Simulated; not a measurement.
**EuCu2Sn2 (C2/m): the equilibrium volume**

At what volume is EuCu2Sn2 (C2/m) free of pressure?

Computed with an electronic-structure code (DFT PBE, scalar-relativistic, plane waves, PAW, unless a step's input says otherwise).

2 further runs of the same task are left out: 1 that didn't finish, 1 set aside as unsound or not needed. Runs told in other sessions of the task aren't counted.

### Step 1. The starting structure

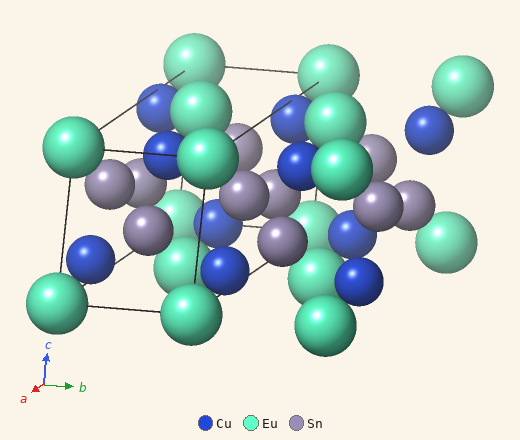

The starting structure, seen slightly off an axis (copper blue, europium green, tin purple). 1×2×1 cells are drawn. Atoms on the faces are drawn again on the opposite ones. The cell drawn here is the conventional one.

Coordinates:

```xyz
5
Lattice="5.6053 -2.1523 0.0000 5.6053 2.1523 0.0000 -1.5297 0.0000 4.5206" Properties=species:S:1:pos:R:3 pbc="T T T"
Cu    1.5815    0.0000    3.8693
Cu    8.0995    0.0000    0.6513
Eu    0.0000    0.0000    0.0000
Sn    6.3111    0.0000    2.5852
Sn    3.3699    0.0000    1.9355
```

Starting moments: Eu 7.00 μB.

### Step 2. At the starting volume (PBE, 4×4×4 mesh)

File input.yaml:

```yaml
crystal:
  lattice:
    - [5.60531823, -2.15228837, 0.0]
    - [5.60531823, 2.15228837, 0.0]
    - [-1.52965039, 0.0, 4.52062326]
  atoms:
    - { symbol: Cu, position: [0.25785662, 0.25785662, 0.85591815] }
    - { symbol: Cu, position: [0.74214338, 0.74214338, 0.14408185] }
    - { symbol: Eu, position: [0.0, 0.0, 0.0], spin: 7.0 }
    - { symbol: Sn, position: [0.64098074, 0.64098074, 0.57185733] }
    - { symbol: Sn, position: [0.35901926, 0.35901926, 0.42814267] }
basis:
  ecutwfc: 420
kpoints:
  mp_grid: { grid: [4, 4, 4] }
hamiltonian:
  xc: pbe
scf:
  occupations: { method: gaussian, width: 0.1 }
  lower_state_search: "off"
output:
  forces: true
  stress: true
  eigenvalues: true
  populations: true
  hubbard: { sites: [{ species: Eu, l: f }] }
magnetization:
  spin_polarized: true
```

Launch:

```sh
dft run input.yaml --threads 8 --pin off --max-ram 14336MiB --backend cpu --events-out ev --progress --plain --runs-dir out
```

What it wrote:

```text
Warning: RAYON_NUM_THREADS=8 ignored (pool sized by the plan → 8); use --threads N
Eu: projections on atomic orbitals take those of the free atom [Kr 4d10] 4f7 5s2 5p6 5d0 6s2, of charge +0.00 (hamiltonian.pseudopotentials.projection_atoms); the dataset's partial waves leave at most 1.0e-3 of an orbital's norm unspanned inside its sphere
Engine: dft, x86_64-unknown-linux-gnu
Pseudopotentials: kind: paw
Pseudopotential: Cu, paw, valence charge 19, recommended cutoff 420 eV (normal), Cu.paw
Pseudopotential: Eu, paw, valence charge 17, recommended cutoff 420 eV (normal), Eu.paw
Pseudopotential: Sn, paw, valence charge 14, recommended cutoff 420 eV (normal), Sn.paw
Functional definition: PBE
  parameter kappa = 0.804
  parameter beta = 0.06672455060314922
  exchange = pbe_x(kappa = kappa, mu = beta*pi^2/3)
  correlation = pbe_c(beta = beta)
Crystal: 5 atoms, lattice volume = 109.076 Å³
Basis set: ecut = 420 eV, 2111 PW (Γ), exchange–correlation on 90×90×64 points (8 copies of the dense FFT grid, shifted against one another)
Bands: 54, of which v1, the nominal top of the filled ones, is band 42 counted from 1 (41 counted from 0)
Symmetry: 4 space group operations
Space group: C2/m (ITA 12), of the structure as read, at distance tolerance 4.8e-5 Å
Magnetic group: BNS 12.58 (UNI 65), of the structure as read, at distance tolerance 4.8e-5 Å
k-points: 24 of 64
Non-local potential: Cu, projectors of the file, l = 0: 3, l = 1: 2, l = 2: 3, l = 3: 1
Non-local potential: Eu, projectors of the file, l = 0: 3, l = 1: 2, l = 2: 2, l = 3: 3
Non-local potential: Sn, projectors of the file, l = 0: 2, l = 1: 2, l = 2: 2, l = 3: 2
PAW form: soft (Blöchl's): semilocal exchange-correlation on the pseudo side does not see the compensation charge
PAW one-centre angular grid: Cu, 590 points (default); XC on 64 Gauss nodes
PAW one-centre angular grid: Eu, 590 points (default); XC on 64 Gauss nodes
PAW one-centre angular grid: Sn, 590 points (default); XC on 64 Gauss nodes
Initial density: superposition of atomic densities (chi_scale 0.1, normalization cell)
Starting moments: Σ|m| = 7 μB on 1 of 5 sites
Initial wavefunctions: pseudopotential atomic-orbital guess
Functional: x = pbe(κ = 0.804, μ = 0.2195149727645171), c = pbe(β = 0.06672455060314922)
SCF iter   1: F=—  HF=-34068.603637 eV  |F-HF|=—  |Δ(HF+E_count)|=         —  Δρ=2.24e-1 (↑2.24e-1 ↓1.73e-1)  dr2=4.51e1  dr2_m=2.74e1  M=7.358 μB ∫|m|=7.558 μB  β_m=1.00  ethr=3.10e-3  ⟨swp⟩=6.3  Hψ=9843  notcnv=0  defer=1
preconditioner: auto → Kerker (q_TF=auto, 2.607 Å⁻¹)  [metal: Δε(μ)=0.006 eV  Ē_g=12.373 eV  σ=0.100 eV  W_gap=0.04  n_scr=32 (ndim 8)  ℏωp=28.7 eV  f_vac=0.000  D(μ)=3.87/eV (n_scr^D=32)]
spin=Collinear: Kerker preconditioning applied to the charge; magnetization (m = ρ↑ − ρ↓) channel mixes plain (no charge-response kernel on spin).
SCF iter   2: F=—  HF=-34061.441418 eV  |F-HF|=—  |Δ(HF+E_count)|=    7.16e0  Δρ=4.58e-2 (↑4.53e-2 ↓4.58e-2)  dr2=5.72e0  dr2_m=4.15e-2  M=6.443 μB ∫|m|=6.686 μB  β_m=0.30  ethr=3.10e-3  ⟨swp⟩=3.8  Hψ=7403  notcnv=0  defer=111
SCF iter   3: F=—  HF=-34063.585493 eV  |F-HF|=—  |Δ(HF+E_count)|=    2.14e0  Δρ=5.24e-2 (↑5.24e-2 ↓1.78e-2)  dr2=1.93e0  dr2_m=1.08e0  M=7.171 μB ∫|m|=7.316 μB  β_m=1.00  ethr=3.10e-3  ⟨swp⟩=3.0  Hψ=5679  notcnv=0  defer=180
SCF iter   4: F=—  HF=-34064.841867 eV  |F-HF|=—  |Δ(HF+E_count)|=    1.26e0  Δρ=2.87e-2 (↑2.87e-2 ↓1.10e-2)  dr2=1.38e0  dr2_m=1.55e-1  M=7.128 μB ∫|m|=7.247 μB  β_m=1.00  ethr=2.33e-3  ⟨swp⟩=2.5  Hψ=3555  notcnv=0  defer=169
SCF iter   5: F=—  HF=-34067.507710 eV  |F-HF|=—  |Δ(HF+E_count)|=    2.67e0  Δρ=1.86e-1 (↑1.86e-1 ↓1.35e-2)  dr2=3.98e1  dr2_m=8.55e0  M=5.260 μB ∫|m|=5.354 μB  β_m=0.30  ethr=1.66e-3  ⟨swp⟩=3.6  Hψ=6427  notcnv=0  defer=237
SCF iter   6: F=—  HF=-34066.251664 eV  |F-HF|=—  |Δ(HF+E_count)|=    1.26e0  Δρ=1.93e-2 (↑1.30e-2 ↓1.93e-2)  dr2=6.66e-2  dr2_m=2.54e-1  M=6.834 μB ∫|m|=6.952 μB  β_m=1.00  ethr=1.66e-3  ⟨swp⟩=4.0  Hψ=6216  notcnv=0  defer=168
SCF iter   7: F=—  HF=-34066.303546 eV  |F-HF|=—  |Δ(HF+E_count)|=   5.19e-2  Δρ=1.03e-2 (↑1.03e-2 ↓7.49e-3)  dr2=1.64e-1  dr2_m=3.09e-2  M=6.959 μB ∫|m|=7.069 μB  β_m=1.00  ethr=8.03e-5  ⟨swp⟩=2.1  Hψ=5131  notcnv=0  defer=170
SCF iter   8: F=—  HF=-34066.704475 eV  |F-HF|=—  |Δ(HF+E_count)|=   4.01e-1  Δρ=1.24e-2 (↑1.24e-2 ↓3.90e-3)  dr2=2.22e-1  dr2_m=2.95e-2  M=7.036 μB ∫|m|=7.144 μB  β_m=0.30  ethr=8.03e-5  ⟨swp⟩=2.0  Hψ=4668  notcnv=0  defer=171
Mixer restart at iter 8: flushing history
spin-set hold released at iteration 8 (site moments contracting): the magnetisation degrees of freedom join the quasi-Newton model from the next iteration; the mixer history was flushed
SCF iter   9: F=—  HF=-34066.930730 eV  |F-HF|=—  |Δ(HF+E_count)|=   2.26e-1  Δρ=2.47e-2 (↑2.47e-2 ↓3.02e-3)  dr2=6.57e-1  dr2_m=1.71e-1  M=6.645 μB ∫|m|=6.797 μB  β_m=0.28  ethr=8.03e-5  ⟨swp⟩=2.9  Hψ=5179  notcnv=0  defer=172
SCF iter  10: F=—  HF=-34067.029871 eV  |F-HF|=—  |Δ(HF+E_count)|=   9.91e-2  Δρ=1.78e-2 (↑1.78e-2 ↓2.07e-3)  dr2=3.94e-1  dr2_m=6.93e-2  M=7.071 μB ∫|m|=7.183 μB  β_m=0.14  ethr=8.03e-5  ⟨swp⟩=2.9  Hψ=4944  notcnv=0  defer=171
SCF iter  11: F=—  HF=-34067.068971 eV  |F-HF|=—  |Δ(HF+E_count)|=   3.91e-2  Δρ=8.85e-3 (↑8.85e-3 ↓1.44e-3)  dr2=1.11e-1  dr2_m=1.51e-2  M=7.011 μB ∫|m|=7.120 μB  β_m=0.26  ethr=8.03e-5  ⟨swp⟩=2.4  Hψ=4259  notcnv=0  defer=170
SCF iter  12: F=—  HF=-34067.119578 eV  |F-HF|=—  |Δ(HF+E_count)|=   5.06e-2  Δρ=4.33e-3 (↑4.33e-3 ↓9.78e-4)  dr2=1.29e-2  dr2_m=6.85e-3  M=6.885 μB ∫|m|=7.002 μB  β_m=0.63  ethr=8.03e-5  ⟨swp⟩=2.5  Hψ=4548  notcnv=0  defer=176
SCF iter  13: F=—  HF=-34067.119983 eV  |F-HF|=—  |Δ(HF+E_count)|=   4.05e-4  Δρ=7.37e-4 (↑6.91e-4 ↓7.37e-4)  dr2=1.62e-3  dr2_m=4.38e-5  M=6.930 μB ∫|m|=7.043 μB  β_m=0.81  ethr=1.56e-5  ⟨swp⟩=2.0  Hψ=2878  notcnv=0  defer=178
SCF iter  14: F=—  HF=-34067.120092 eV  |F-HF|=—  |Δ(HF+E_count)|=   1.09e-4  Δρ=1.33e-3 (↑1.33e-3 ↓1.43e-4)  dr2=1.84e-3  dr2_m=5.02e-4  M=6.913 μB ∫|m|=7.027 μB  β_m=0.91  ethr=1.95e-6  ⟨swp⟩=2.1  Hψ=3518  notcnv=0  defer=177
SCF iter  15: F=—  HF=-34067.120238 eV  |F-HF|=—  |Δ(HF+E_count)|=   1.46e-4  Δρ=2.00e-3 (↑2.00e-3 ↓1.91e-4)  dr2=4.66e-3  dr2_m=1.04e-3  M=6.905 μB ∫|m|=7.019 μB  β_m=0.95  ethr=1.95e-6  ⟨swp⟩=1.0  Hψ=2610  notcnv=0  defer=177  recentre
SCF iter  16: F=—  HF=-34067.120031 eV  |F-HF|=—  |Δ(HF+E_count)|=   2.06e-4  Δρ=4.70e-4 (↑4.70e-4 ↓5.23e-5)  dr2=2.43e-4  dr2_m=6.16e-5  M=6.921 μB ∫|m|=7.034 μB  β_m=0.53  ethr=1.95e-6  ⟨swp⟩=1.0  Hψ=2418  notcnv=0  defer=177
SCF iter  17: F=—  HF=-34067.120020 eV  |F-HF|=—  |Δ(HF+E_count)|=   1.12e-5  Δρ=2.81e-5 (↑2.81e-5 ↓1.51e-5)  dr2=3.91e-6  dr2_m=1.45e-7  M=6.926 μB ∫|m|=7.038 μB  β_m=0.77  ethr=2.93e-7  ⟨swp⟩=1.1  Hψ=2425  notcnv=0  defer=177
SCF iter  18: F=—  HF=-34067.120018 eV  |F-HF|=—  |Δ(HF+E_count)|=   1.97e-6  Δρ=2.64e-5 (↑2.64e-5 ↓2.27e-5)  dr2=1.79e-6  dr2_m=3.19e-8  M=6.926 μB ∫|m|=7.038 μB  β_m=0.73  ethr=4.71e-9  ⟨swp⟩=2.1  Hψ=3553  notcnv=0  defer=177
SCF iter  19: F=—  HF=-34067.120018 eV  |F-HF|=—  |Δ(HF+E_count)|=   2.59e-7  Δρ=1.08e-5 (↑1.08e-5 ↓7.47e-6)  dr2=2.74e-7  dr2_m=2.06e-8  M=6.926 μB ∫|m|=7.038 μB  β_m=0.69  ethr=2.16e-9  ⟨swp⟩=2.0  Hψ=3185  notcnv=0  defer=177
SCF iter  20: F=—  HF=-34067.120018 eV  |F-HF|=—  |Δ(HF+E_count)|=   2.56e-8  Δρ=1.31e-5 (↑1.31e-5 ↓1.44e-6)  dr2=1.92e-7  dr2_m=4.64e-8  M=6.926 μB ∫|m|=7.038 μB  β_m=0.85  ethr=1.20e-10  ⟨swp⟩=11.5  Hψ=11443  notcnv=0
SCF iter  21: F=-34067.120018 eV  HF=-34067.120018 eV  |F-HF|=2.93e-8  |Δ(HF+E_count)|=   6.80e-9  Δρ=4.98e-6 (↑4.98e-6 ↓5.34e-7)  dr2=3.03e-8  dr2_m=5.94e-9  M=6.926 μB ∫|m|=7.038 μB  ethr=1.20e-10  ⟨swp⟩=2.5  Hψ=6901  notcnv=0
SCF 1 converged in 21 iterations: F = -34067.120018 eV  dr2 = 3.03e-8
SCF converged after 21 iterations
Magnetization: 6.9259 μB (44.9629 up, 38.0371 down)
Absolute magnetization: 7.0449 μB (∫|ρ↑−ρ↓|, with the PAW one-centre terms)
Spin contamination: 0.0849 ħ² per cell (⟨S²⟩ above its minimum at these occupations)
Per-site moments (μB) at R_I (Å): [(-0.003156793598579826, 1.068521552849634), (-0.0031567935985791266, 1.068521552849634), (6.740513174013624, 1.3111650950214813), (-0.008284693594728663, 1.0723863981562347), (-0.008284693594728772, 1.0723863981562345)]
Free energy (F): -34067.120018 eV
Harris-Foulkes:  -34067.120018 eV  (|F-HF|=2.93e-8)
Internal energy: -34067.099577 eV  (E = F + TS)
E sigma→0 (E₀):  -34067.109797 eV
Entropy (-TS):   -0.020441 eV (-4.088 meV/atom)
Fermi energy:    12.484255 eV
--- Per-component energies (eV) ---
  E_band       = -982.500196
  E_kinetic    = 1329.236757
  E_local      = -14378.663925  (includes V_loc(G=0)·N_el)
  E_nonlocal   = 1184.174614
  E_hartree    = 6675.556551
  E_xc         = -1122.694108
  E_vxc        = -628.177037  (∫ρ·V_xc dr)
  E_paw        = -17988.215398  (= ΣΔE_a)
  E_vpaw       = -1840.190708  (= ΣTr[D̂ρ^β])
  E_aug_tail   = 0.000563  (compensation charges beyond the density's cutoff)
  E_ewald      = -9766.494631
  E_smearing   = -0.020441  (= −TS)
  E_closure    = 0.000000  (closes the sum)
  Σ components = -34067.120018   (vs F -34067.120018, Δ=0.00e0)
--- Forces (eV/Å), atoms counted from 1 ---
  atom   1  Cu     0.03479380    -0.00000000     0.00001687
  atom   2  Cu    -0.03479380     0.00000000    -0.00001687
  atom   3  Eu    -0.00000000     0.00000000    -0.00000000
  atom   4  Sn    -0.04658013     0.00000000    -0.15899420
  atom   5  Sn     0.04658013     0.00000000     0.15899420
  max |Σ_I F_I| component: 0.00e0 eV/Å
--- Stress (GPa, compression-positive) ---
        0.456839       0.000000      -0.319856
        0.000000       0.613274      -0.000000
       -0.319856      -0.000000       1.536769
  P = ⅓ Tr σ = 0.8690 GPa (8.690 kbar)
--- Band table (eV; the first three rows and the last of 48) ---
  k-point 0 ↑: bands = ["-100.3107", "-100.3070", "-57.7195", "-57.7106", "-57.6985", "-57.6668", "-57.6424", "-57.6413", "-28.7621", "-8.6822", "-8.6147", "-8.5982", "-8.5823", "-8.5339", "-8.5279", "-8.5240", "-8.5162", "-8.4996", "-8.4964", "-7.5194", "-7.4816", "-7.4498", "2.5403", "6.4839", "7.9597", "8.9803", "8.9858", "9.0112", "9.1216", "9.4482", "9.5430", "9.7594", "9.7865", "9.8522", "10.0517", "11.1944", "11.3387", "11.6580", "12.1739", "12.1751", "12.2339", "12.2348", "12.2528", "12.2752", "12.4606", "12.6968", "14.5632", "14.8016", "15.3695", "15.4792", "15.5587", "16.4275", "17.4014", "17.6855"]
  k-point 1 ↑: bands = ["-100.3108", "-100.3070", "-57.7195", "-57.7106", "-57.6985", "-57.6668", "-57.6424", "-57.6413", "-28.7617", "-8.6821", "-8.6128", "-8.5957", "-8.5827", "-8.5326", "-8.5285", "-8.5234", "-8.5223", "-8.5003", "-8.4908", "-7.5437", "-7.4871", "-7.4437", "2.9728", "5.9938", "8.2690", "8.5582", "8.7723", "8.9157", "9.0825", "9.3355", "9.6173", "9.6543", "9.7766", "9.8117", "9.9546", "10.4238", "11.8171", "11.8801", "12.2027", "12.2141", "12.2323", "12.2468", "12.2583", "12.3251", "12.3373", "13.5143", "14.2135", "14.6965", "15.4114", "16.0923", "16.3733", "17.1331", "17.2042", "18.0773"]
  k-point 2 ↑: bands = ["-100.3108", "-100.3070", "-57.7195", "-57.7107", "-57.6985", "-57.6668", "-57.6424", "-57.6413", "-28.7614", "-8.6818", "-8.6109", "-8.5922", "-8.5832", "-8.5319", "-8.5286", "-8.5276", "-8.5236", "-8.5013", "-8.4853", "-7.5690", "-7.4916", "-7.4377", "3.6969", "5.1751", "7.8529", "8.6191", "8.9249", "8.9542", "9.0548", "9.1455", "9.5510", "9.5711", "9.6821", "9.7244", "9.8869", "10.3679", "12.0412", "12.1921", "12.1990", "12.2448", "12.2534", "12.2611", "12.2789", "12.3398", "13.1504", "13.4202", "14.3120", "14.3471", "14.5313", "15.6266", "16.3555", "17.3044", "17.7453", "18.9156"]
  k-point 23 ↓: bands = ["-100.3098", "-100.3061", "-57.7161", "-57.7071", "-57.6992", "-57.6675", "-57.6433", "-57.6420", "-25.7129", "-8.7072", "-8.6519", "-8.6100", "-8.5586", "-8.5437", "-8.5206", "-8.5114", "-8.5035", "-8.4960", "-8.4805", "-5.3115", "-5.2503", "-5.1658", "4.3707", "4.4407", "7.7929", "8.3545", "8.8391", "9.0737", "9.1974", "9.4567", "9.4782", "9.5792", "9.7353", "9.7482", "9.9519", "10.2193", "12.6948", "13.8318", "13.8345", "13.9125", "15.6555", "15.9176", "16.2620", "16.4390", "16.6429", "16.7318", "16.8450", "16.8783", "16.8969", "17.0652", "17.0679", "17.2816", "18.2509", "18.5551"]
--- Löwdin populations: 5 sites ---
  site symbol       q [e]    m [muB]
     0     Cu     18.4409    -0.0061
     1     Cu     18.4409    -0.0061
     2     Eu     17.0657     6.9698
     3     Sn     14.3630    -0.0203
     4     Sn     14.3630    -0.0203
  spilling = 0.003934 (of n_electrons = 83.000000)
--- Occupation matrices: 1 shell (Löwdin-built; ε = 2.00e-2, provisional) ---
  Eu2 f_4F: site group C2h (2/m)
  Eu2 f_4F up     Tr n = 6.7852  λ = 0.949 0.950 0.965 0.967 0.981 0.984 0.989  [7× z3 0.14 Bu(0.57)]
  Eu2 f_4F dn     Tr n = 0.0275  λ = 0.002 0.003 0.004 0.004 0.004 0.005 0.006  [7× z3 0.14 Bu(0.57)]
  Tr n, λ and their labels are of the run-group-symmetrised matrices; stabiliser: 4 of 8 elements of G0×{1,Θ} (closed), max defect 4.5e-15 at τ = 4.2e-3
```

It took 13 s on 8 threads of AMD EPYC 7R43 (Zen 3), shared host; peak memory 0.78 GiB.

In short: volume 21.815 Å³/atom, pressure 0.87 GPa, a metal on this mesh, spin moments in the atoms' spheres Eu 6.74 μB.

[end of part 1 of 2]
